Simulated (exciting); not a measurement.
# X-ray absorption near the Sn L₃ edge of ZnSnO₃, electron and core hole interacting

ZnSnO₃ (space group R3c, No. 161), with a = 5.351 Å and c = 14.224 Å. The absorbing Sn atom has six O at 2.07 to 2.13 Å as nearest neighbours. The Sn L₃ edge comes from the Bethe–Salpeter equation on LDA bands in exciting, an all-electron program, with 40 empty bands on 3 × 3 × 3 k-points and a Lorentzian half width of 1.38 eV. The legend names which part of the interaction between the excited electron and the core hole is kept.

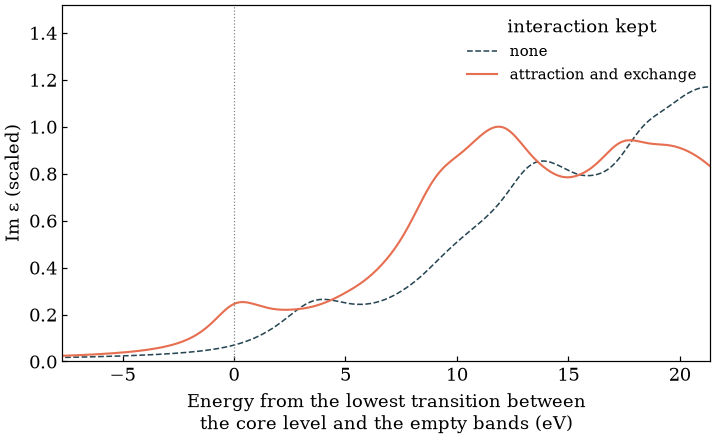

In the range drawn the curve without any interaction is highest at the end of the range, the one with the full interaction at 11.9 and 17.8 eV. Of the absorption drawn, the part below 3 eV rises from 5 to 9 %. The first bright line lies within 0.1 eV of the plot's zero. On 27 k-points such energies aren't converged. Leaving out the exchange part of the interaction changes the curve by at most 1 % of its height. Small wiggles at higher energy come partly from the coarse mesh. The computed onset is no measured edge energy, so only energy differences are shown. The run says nothing on whether this crystal structure is the stable one.

Wall times in the study that this comes from, which may hold more runs than are used here (exciting, LDA, LAPW, ZnSnO3, 10 atoms, k-mesh 3×3×3), on shared hosts:

| run | empty bands | hardware | runs | wall time |
| --- | --- | --- | --- | --- |
| SCF | – | 2 MPI ranks of Intel Xeon at 2.70GHz | 2 | 3.9 to 4.8 min each |
| core-level BSE | 40 | 2 MPI ranks of Intel Xeon at 2.70GHz | 1 | 59 min |
| independent-particle core spectrum, from stored matrix elements | 40 | 2 threads of Intel Xeon at 2.70GHz | 1 | 4.5 s |
| core-level BSE without exchange, from stored matrix elements | 40 | 2 threads of Intel Xeon at 2.70GHz | 1 | 3.1 min |

Each time is that of one step. Some steps read the files of earlier runs, which need not all be listed here.
